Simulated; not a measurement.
B$_{2}$HClO: single-point calculation

- system: B$_{2}$HClO
- method: RKS PBE0-D4/def2-TZVPP

The geometry comes from this level: PBE0-D4/def2-TZVP.

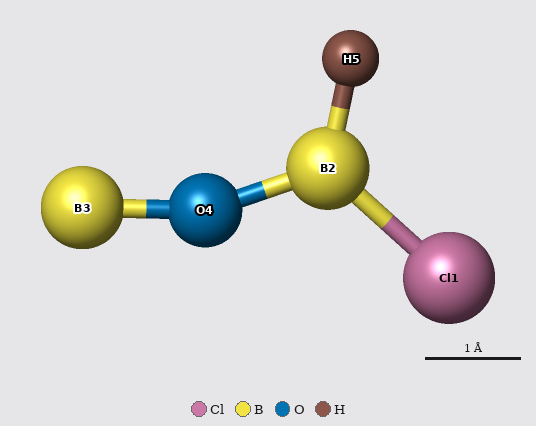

*The structure (ball-and-stick view, seen on its broad side; atoms are numbered from 1 in the order of the input).*

Bond lengths as drawn: B–Cl 1.73 Å, B–H 1.19 Å and B–O 1.29 to 1.37 Å.

The input:
```yaml
crystal:
  periodic: [false, false, false]
  atoms:
    - {symbol: Cl, position_ang: [-2.316749, -1.270577, -0.153412]}
    - {symbol: B, position_ang: [-1.132312, -0.123336, 0.376090]}
    - {symbol: B, position_ang: [1.406668, 0.007178, -0.243426]}
    - {symbol: O, position_ang: [0.149061, -0.244082, -0.079345]}
    - {symbol: H, position_ang: [-1.425825, 0.752353, 1.121081]}
basis:
  gaussian: {orbitals: def2-TZVPP}
hamiltonian: {xc: pbe0, dispersion: d4}
output: {orbitals: {seedname: orbitals}}
```

Machine: 2 threads of Arm Neoverse V2, 23 GiB of memory available, shared host.

Command:
```bash
dft run in.yaml --threads 2 --pin off --events-out ev --progress --plain --max-ram 4352MiB
```

Output:
```
Functional definition: PBE0
  name "PBE0"
  cite "Adamo & Barone, J. Chem. Phys. 110, 6158 (1999) doi:10.1063/1.478522"
  cite "Perdew, Burke & Ernzerhof, Phys. Rev. Lett. 77, 3865 (1996) doi:10.1103/PhysRevLett.77.3865"
  parent pbe
  parameter a = 0.25
  parameter kappa = 0.804
  parameter beta = 0.06672455060314922
  exchange = (1 - a)*pbe_x(kappa = kappa, mu = beta*pi^2/3) + a*exact_x
  correlation = pbe_c(beta = beta)
873 factors; their error is unknown
mean field evaluation 1: about -15929.1465 eV, gradient 4.7e1 eV
mean field evaluation 2: about -15921.4899 eV, gradient 8.0e1 eV
mean field evaluation 4: about -15932.7241 eV, gradient 1.6e0 eV
mean field evaluation 8: about -15932.7295 eV, gradient 2.1e-2 eV
mean field evaluation 16: about -15932.7679 eV, gradient 7.8e-5 eV
mean field -15932.76788418 eV, -585.5184201256 hartree, gradient 7.8e-5 eV, S^2 0.000000; 0 other end points of the search recorded, 0 dependent functions left out
reference -15932.76791247 eV, -585.5184211654 hartree; 18, 18 occupied and 131, 131 virtual orbitals, 873 factors
Total energy: -15932.85160530 eV, -585.5214968199 hartree
```

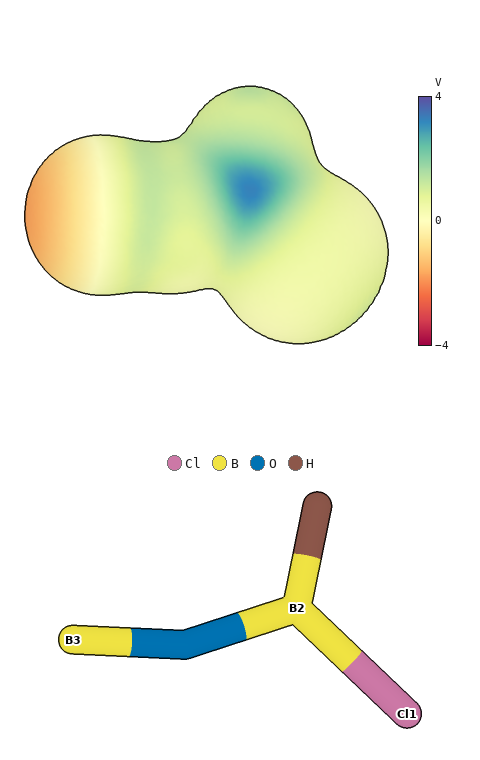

*The electrostatic potential painted on the density surface at 0.004 e/bohr³, seen at a tilt; red is negative and blue positive. The bare structure is drawn below in the same view.*

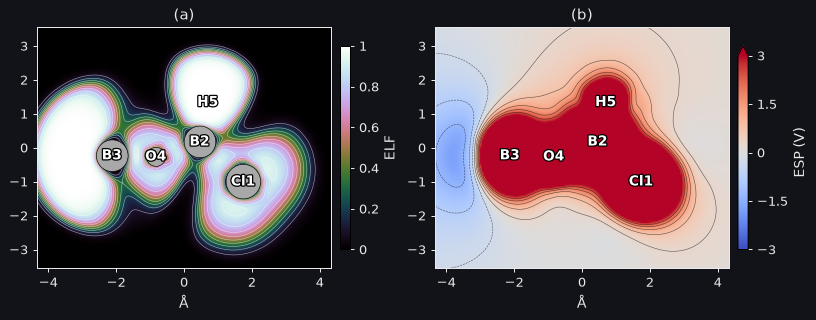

*(a) electron localisation function; (b) molecular electrostatic potential on the molecular plane. Grey discs, where drawn, cover atomic cores.*

B–O (1.29 Å): the ELF peaks at about 0.95 between the atoms, which marks a polar covalent bond. B–Cl (1.73 Å): the ELF peaks at about 0.90 between the atoms (a polar covalent bond).

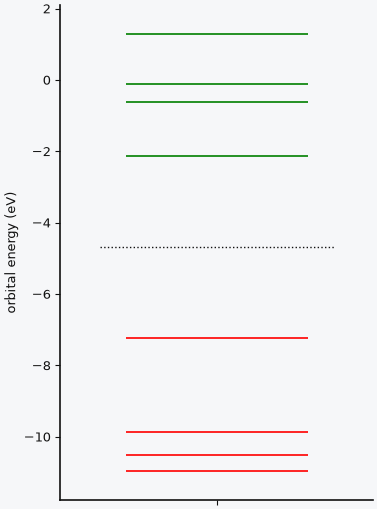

*Orbital energies near the frontier; the dotted line parts filled from empty levels, and levels within 0.02 eV of each other stand side by side.*

Highest filled −7.23 eV, lowest empty −2.13 eV, 5.10 eV apart.

Key numbers:

```csv
quantity,value
outcome,converged
total energy,−15932.8516 eV
mean-field energy,−15932.7679 eV
dispersion energy,−0.0837 eV
SCF solution under orbital rotations,stable
HOMO,−7.23 eV
LUMO,−2.13 eV
wall time,1.5 s (CPU time 2.9 s)
peak memory,0.26 GiB
```
